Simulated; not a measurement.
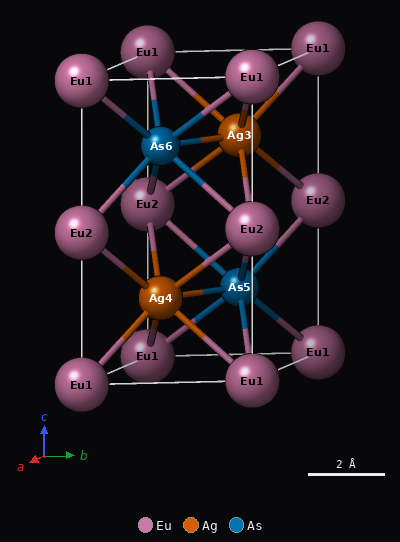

*The structure as given in the input (ball-and-stick view of the cell of the calculation, seen slightly off an axis; atoms are numbered from 1 in the order of the input). An atom can appear more than once, as a periodic image.*

Near neighbours in the periodic cell (some may lie outside the picture): Eu has 6 Ag at 3.31 Å and 6 As at 3.31 Å; Ag has 3 As at 2.62 Å and 6 Eu at 3.31 Å; As has 3 Ag at 2.62 Å and 6 Eu at 3.31 Å.

Run report: EuAgAs, geometry relaxation (part 1 of 3)

The run: geometry relaxation of EuAgAs (P6₃/mmc, 6 atoms in the cell). Method and program: DFT r2SCAN, scalar-relativistic, plane waves, PAW, spin-polarised.

The structure derives from an entry of the Crystallography Open Database. Figures and captions count atoms from 1; the log counts them from 0 in places.

### Log
```
Eu: projections on atomic orbitals take those of the free atom [Kr 4d10] 4f7 5s2 5p6 5d0 6s2, of charge +0.00 (hamiltonian.pseudopotentials.projection_atoms); the dataset's partial waves leave at most 1.0e-3 of an orbital's norm unspanned inside its sphere
Engine: dft, aarch64-unknown-linux-gnu
Pseudopotentials: kind: paw
Pseudopotential: Eu, paw, valence charge 17, recommended cutoff 500 eV (meta_gga), Eu.paw
Pseudopotential: Ag, paw, valence charge 19, recommended cutoff 500 eV (meta_gga), Ag.paw
Pseudopotential: As, paw, valence charge 15, recommended cutoff 500 eV (meta_gga), As.paw
Functional definition: r2SCAN
  parameter k0 = 0.174
  parameter k1 = 0.065
  parameter a1 = 4.9479
  exchange = r2scan_x(k0 = k0, k1 = k1, a1 = a1)
  correlation = r2scan_c
Crystal: 6 atoms, lattice volume = 144.617 Å³
Basis set: ecut = 500 eV, 3659 PW (Γ), exchange–correlation on 144×144×240 points (64 copies of the dense FFT grid, shifted against one another)
Bands: 71, of which v1, the nominal top of the filled ones, is band 51 counted from 1 (50 counted from 0)
Symmetry: 24 space group operations
Space group: P63/mmc (ITA 194), of the structure as read, at distance tolerance 5.2e-5 Å
Magnetic group: BNS 194.263 (UNI 1493), of the structure as read, at distance tolerance 5.2e-5 Å
k-points: 36 of 324
Non-local potential: Eu, projectors of the file, l = 0: 3, l = 1: 2, l = 2: 2, l = 3: 3
Non-local potential: Ag, projectors of the file, l = 0: 3, l = 1: 2, l = 2: 2, l = 3: 1
Non-local potential: As, projectors of the file, l = 0: 2, l = 1: 2, l = 2: 3, l = 3: 1
PAW form: soft (Blöchl's): semilocal exchange-correlation on the pseudo side does not see the compensation charge
PAW frozen core: Eu, regenerated for the run's functional (the file was generated under x = pbe(κ = 0.804, μ = 0.2195149727645171), c = pbe(β = 0.06672455060314922))
PAW frozen core: Ag, regenerated for the run's functional (the file was generated under x = pbe(κ = 0.804, μ = 0.2195149727645171), c = pbe(β = 0.06672455060314922))
PAW frozen core: As, regenerated for the run's functional (the file was generated under x = pbe(κ = 0.804, μ = 0.2195149727645171), c = pbe(β = 0.06672455060314922))
PAW one-centre angular grid: Eu, 2702 points (default); XC on 160 Gauss nodes
PAW one-centre angular grid: Ag, 590 points (default); XC on 160 Gauss nodes
PAW one-centre angular grid: As, 590 points (default); XC on 160 Gauss nodes
Initial density: superposition of atomic densities (chi_scale 0.1, normalization cell)
Starting moments: Σ|m| = 15.16 μB on 2 of 6 sites
Initial wavefunctions: pseudopotential atomic-orbital guess
Functional: x = r2scan, c = r2scan; τ floored in thin density (d = 2e-4 eV/Å³)
SCF iter   1: F=-42495.037321 eV  HF=-42496.112755 eV  |F-HF|=1.08e0  |Δ(HF+E_count)|=         —  Δρ=2.32e-1 (↑2.32e-1 ↓1.73e-1)  dr2=1.19e1  dr2_τ=8.00e-1  dr2_m=5.33e1  M=14.118 μB ∫|m|=15.100 μB  β_m=1.00  ethr=3.10e-3  ⟨swp⟩=5.9  Hψ=16744  notcnv=0  defer=26
preconditioner: auto → Kerker (q_TF=auto, 2.574 Å⁻¹)  [metal: Δε(μ)=0.035 eV  Ē_g=10.069 eV  σ=0.050 eV  W_gap=0.38  n_scr=36 (ndim 8)  ℏωp=24.3 eV  f_vac=0.000  D(μ)=1.23/eV (n_scr^D=2)]
spin=Collinear: Kerker preconditioning applied to the charge; magnetization (m = ρ↑ − ρ↓) channel mixes plain (no charge-response kernel on spin).
SCF iter   2: F=-42500.110574 eV  HF=-42482.483236 eV  |F-HF|=1.76e1  |Δ(HF+E_count)|=    1.36e1  Δρ=5.07e-2 (↑5.07e-2 ↓2.42e-2)  dr2=3.25e0  dr2_τ=1.11e-1  dr2_m=1.49e0  M=14.000 μB ∫|m|=14.627 μB  β_m=1.00  ethr=3.10e-3  ⟨swp⟩=3.5  Hψ=12825  notcnv=0  defer=500  κ⁻¹=1.0e0(r=1)
preconditioner: auto → Resta (q_TF=auto, 2.574 Å⁻¹)  ε∞=6.3  [insulator: Δε(μ)=0.074 eV  Ē_g=10.588 eV  σ=0.050 eV  W_gap=0.69  n_scr=36 (ndim 8)  ℏωp=24.3 eV  f_vac=0.000  D(μ)=0.20/eV (n_scr^D=0)  ε∞_Penn≈6.3]
spin=Collinear: Resta preconditioning applied to the charge; magnetization (m = ρ↑ − ρ↓) channel mixes plain (no charge-response kernel on spin).
SCF iter   3: F=-42501.567171 eV  HF=-42487.849941 eV  |F-HF|=1.37e1  |Δ(HF+E_count)|=    5.37e0  Δρ=8.33e-3 (↑8.33e-3 ↓6.98e-3)  dr2=4.09e-1  dr2_τ=8.28e-3  dr2_m=7.35e-3  M=14.000 μB ∫|m|=14.424 μB  β_m=1.00  ethr=3.10e-3  ⟨swp⟩=3.8  Hψ=11589  notcnv=0  defer=493  κ⁻¹=1.6e-2(r=2)
SCF iter   4: F=-42502.243614 eV  HF=-42494.967366 eV  |F-HF|=7.28e0  |Δ(HF+E_count)|=    7.12e0  Δρ=7.07e-3 (↑7.07e-3 ↓5.47e-3)  dr2=2.33e-1  dr2_τ=7.54e-3  dr2_m=5.17e-3  M=14.000 μB ∫|m|=14.440 μB  β_m=1.00  ethr=4.01e-4  ⟨swp⟩=3.2  Hψ=10434  notcnv=0  defer=493  κ⁻¹=1.4e-2(r=3)
SCF iter   5: F=-42502.611000 eV  HF=-42499.443420 eV  |F-HF|=3.17e0  |Δ(HF+E_count)|=    4.48e0  Δρ=4.61e-3 (↑3.74e-3 ↓4.61e-3)  dr2=1.02e-1  dr2_τ=4.84e-3  dr2_m=2.66e-3  M=14.000 μB ∫|m|=14.393 μB  β_m=1.00  ethr=2.29e-4  ⟨swp⟩=3.6  Hψ=10511  notcnv=0  defer=525  κ⁻¹=4.5e-4(r=4)
SCF iter   6: F=-42502.611850 eV  HF=-42501.118656 eV  |F-HF|=1.49e0  |Δ(HF+E_count)|=    1.68e0  Δρ=1.47e-2 (↑1.47e-2 ↓1.92e-3)  dr2=2.02e-1  dr2_τ=2.41e-3  dr2_m=8.58e-2  M=13.994 μB ∫|m|=14.295 μB  β_m=0.30  ethr=1.00e-4  ⟨swp⟩=4.5  Hψ=12794  notcnv=0  defer=545  κ⁻¹=3.0e-5(r=5)
SCF iter   7: F=-42502.872267 eV  HF=-42501.911292 eV  |F-HF|=9.61e-1  |Δ(HF+E_count)|=   7.93e-1  Δρ=2.49e-3 (↑1.29e-3 ↓2.49e-3)  dr2=1.23e-2  dr2_τ=1.84e-3  dr2_m=2.50e-3  M=14.000 μB ∫|m|=14.353 μB  β_m=1.00  ethr=1.00e-4  ⟨swp⟩=3.8  Hψ=9869  notcnv=0  defer=556  κ⁻¹=2.7e-5(r=6)
SCF iter   8: F=-42502.903565 eV  HF=-42502.518433 eV  |F-HF|=3.85e-1  |Δ(HF+E_count)|=   6.07e-1  Δρ=5.02e-3 (↑5.02e-3 ↓1.22e-3)  dr2=2.23e-2  dr2_τ=7.08e-4  dr2_m=1.25e-2  M=13.999 μB ∫|m|=14.318 μB  β_m=0.30  ethr=1.21e-5  ⟨swp⟩=3.6  Hψ=10531  notcnv=0  defer=557  κ⁻¹=9.7e-6(r=7)
SCF iter   9: F=-42502.944754 eV  HF=-42502.733672 eV  |F-HF|=2.11e-1  |Δ(HF+E_count)|=   2.15e-1  Δρ=1.28e-3 (↑1.06e-3 ↓1.28e-3)  dr2=2.44e-4  dr2_τ=3.21e-4  dr2_m=1.72e-3  M=14.000 μB ∫|m|=14.335 μB  β_m=1.00  ethr=1.21e-5  ⟨swp⟩=2.4  Hψ=9269  notcnv=0  defer=560  κ⁻¹=2.0e-6(r=8)
SCF iter  10: F=-42502.954211 eV  HF=-42502.859620 eV  |F-HF|=9.46e-2  |Δ(HF+E_count)|=   1.26e-1  Δρ=1.01e-3 (↑1.01e-3 ↓5.69e-4)  dr2=3.02e-4  dr2_τ=1.72e-4  dr2_m=8.15e-4  M=14.000 μB ∫|m|=14.335 μB  β_m=0.30  ethr=2.39e-7  ⟨swp⟩=3.0  Hψ=11305  notcnv=0  defer=560  κ⁻¹=3.6e-7(r=8)
SCF iter  11: F=-42502.957245 eV  HF=-42502.909390 eV  |F-HF|=4.79e-2  |Δ(HF+E_count)|=   4.98e-2  Δρ=7.23e-4 (↑7.23e-4 ↓7.13e-4)  dr2=1.71e-3  dr2_τ=7.16e-5  dr2_m=2.53e-4  M=14.000 μB ∫|m|=14.341 μB  β_m=1.00  ethr=2.39e-7  ⟨swp⟩=3.0  Hψ=8910  notcnv=0  defer=561  κ⁻¹=2.5e-7(r=8)
SCF iter  12: F=-42502.960742 eV  HF=-42502.939153 eV  |F-HF|=2.16e-2  |Δ(HF+E_count)|=   2.98e-2  Δρ=3.52e-4 (↑1.93e-4 ↓3.52e-4)  dr2=1.82e-4  dr2_τ=4.49e-5  dr2_m=7.18e-5  M=14.000 μB ∫|m|=14.336 μB  β_m=1.00  ethr=2.39e-7  ⟨swp⟩=3.0  Hψ=9801  notcnv=0  defer=561  κ⁻¹=6.1e-7(r=8)
SCF iter  13: F=-42502.961738 eV  HF=-42502.951868 eV  |F-HF|=9.87e-3  |Δ(HF+E_count)|=   1.27e-2  Δρ=2.03e-4 (↑9.54e-5 ↓2.03e-4)  dr2=6.98e-5  dr2_τ=1.45e-5  dr2_m=2.12e-5  M=14.000 μB ∫|m|=14.336 μB  β_m=1.20  ethr=1.78e-7  ⟨swp⟩=2.0  Hψ=8554  notcnv=0  defer=561
Mixer restart at iter 13: flushing history
spin-set hold released at iteration 13 (site moments contracting): the magnetisation degrees of freedom join the quasi-Newton model from the next iteration; the mixer history was flushed
SCF iter  14: F=-42502.962112 eV  HF=-42502.957255 eV  |F-HF|=4.86e-3  |Δ(HF+E_count)|=   5.39e-3  Δρ=2.38e-4 (↑2.38e-4 ↓1.47e-4)  dr2=7.03e-6  dr2_τ=4.53e-6  dr2_m=4.80e-5  M=14.000 μB ∫|m|=14.335 μB  β_m=1.20  ethr=6.84e-8  ⟨swp⟩=2.0  Hψ=8617  notcnv=0  defer=561  κ⁻¹=1.0e0(r=1)
SCF iter  15: F=-42502.962272 eV  HF=-42502.959509 eV  |F-HF|=2.76e-3  |Δ(HF+E_count)|=   2.25e-3  Δρ=1.10e-4 (↑1.10e-4 ↓6.64e-5)  dr2=2.83e-6  dr2_τ=4.19e-6  dr2_m=9.23e-6  M=14.000 μB ∫|m|=14.335 μB  β_m=1.20  ethr=6.89e-9  ⟨swp⟩=3.0  Hψ=8110  notcnv=0  defer=561  κ⁻¹=8.5e-2(r=2)
SCF iter  16: F=-42502.962425 eV  HF=-42502.961734 eV  |F-HF|=6.90e-4  |Δ(HF+E_count)|=   2.23e-3  Δρ=7.27e-5 (↑7.27e-5 ↓2.29e-5)  dr2=2.66e-6  dr2_τ=5.37e-7  dr2_m=2.38e-6  M=14.000 μB ∫|m|=14.335 μB  β_m=1.20  ethr=2.78e-9  ⟨swp⟩=3.0  Hψ=9914  notcnv=0  defer=561  κ⁻¹=1.1e-2(r=3)
SCF iter  17: F=-42502.962469 eV  HF=-42502.962416 eV  |F-HF|=5.27e-5  |Δ(HF+E_count)|=   6.82e-4  Δρ=7.09e-5 (↑7.09e-5 ↓1.00e-5)  dr2=4.81e-6  dr2_τ=6.00e-8  dr2_m=1.77e-6  M=14.000 μB ∫|m|=14.334 μB  β_m=1.20  ethr=2.60e-9  ⟨swp⟩=3.0  Hψ=9561  notcnv=0  defer=561  κ⁻¹=1.5e-3(r=4)
SCF iter  18: F=-42502.962473 eV  HF=-42502.962472 eV  |F-HF|=3.13e-7  |Δ(HF+E_count)|=   5.65e-5  Δρ=5.38e-5 (↑5.38e-5 ↓5.49e-6)  dr2=3.47e-6  dr2_τ=1.12e-8  dr2_m=9.38e-7  M=14.000 μB ∫|m|=14.334 μB  β_m=1.20  ethr=2.60e-9  ⟨swp⟩=2.5  Hψ=7896  notcnv=0  defer=561  κ⁻¹=8.8e-5(r=5)
SCF iter  19: F=-42502.962473 eV  HF=-42502.962465 eV  |F-HF|=8.33e-6  |Δ(HF+E_count)|=   7.23e-6  Δρ=2.43e-5 (↑2.43e-5 ↓5.30e-6)  dr2=6.24e-7  dr2_τ=1.09e-8  dr2_m=2.28e-7  M=14.000 μB ∫|m|=14.334 μB  β_m=1.20  ethr=2.60e-9  ⟨swp⟩=2.0  Hψ=5677  notcnv=0  defer=561  κ⁻¹=4.3e-5(r=6)
SCF iter  20: F=-42502.962474 eV  HF=-42502.962466 eV  |F-HF|=8.16e-6  |Δ(HF+E_count)|=   4.43e-7  Δρ=6.69e-6 (↑6.69e-6 ↓4.51e-6)  dr2=2.65e-8  dr2_τ=6.77e-9  dr2_m=3.15e-8  M=14.000 μB ∫|m|=14.334 μB  β_m=1.20  ethr=9.80e-11  ⟨swp⟩=16.4  Hψ=38635  notcnv=0  κ⁻¹=1.4e-5(r=7)
SCF iter  21: F=-42502.962474 eV  HF=-42502.962474 eV  |F-HF|=1.63e-8  |Δ(HF+E_count)|=   8.74e-6  Δρ=3.30e-6 (↑3.30e-6 ↓5.36e-7)  dr2=1.48e-8  dr2_τ=2.95e-11  dr2_m=3.15e-9  M=14.000 μB ∫|m|=14.334 μB  ethr=2.59e-11  ⟨swp⟩=10.8  Hψ=38822  notcnv=0
SCF 1 converged in 21 iterations: F = -42502.962474 eV  dr2 = 1.48e-8
  greatest PAW one-centre occupation: 1.000 electrons in one spin orbital (limit 2), on the Ag atom at site 3 (counted from 0), in its partial waves of l = 1
relax step   1: F+E_penalty+E_count = -42502.96247432 eV  Δ(F+E_penalty+E_count) = +0.000e0 eV  max|allowed force component| = 1.484e-16 eV/Å  Δτ_max = 0.0000 Å  P = -0.955 GPa  Ω = 144.617 Å³  (21 SCF iters, dr2 threshold 1.00e-7 eV, accepted)
Crystal: 6 atoms, lattice volume = 141.467 Å³
Basis set: ecut = 500 eV, 3611 PW (Γ), exchange–correlation on 144×144×240 points (64 copies of the dense FFT grid, shifted against one another)
Initial density: handed on by an earlier stage of this run
Starting moments: Σ|m| = 15.16 μB on 2 of 6 sites; this step starts from the density that it was given
Initial wavefunctions: those handed on with the density
iter 1 solved again at ethr=1.32e-5 eV; its pass at ethr=3.10e-3 eV (dr2=1.35e-2 eV) is discarded
```

The r2SCAN cell relaxation behind this (6 atoms in its input) needed 78 s (wall time) on 8 threads of Arm Neoverse V1, with a peak memory of 1.6 GiB. The command was `dft run input.yaml --threads 8 --pin off --max-ram 14336MiB --backend cpu --events-out ev --progress --plain --runs-dir out`. The host was shared, so the time is rough. The program was a development build.
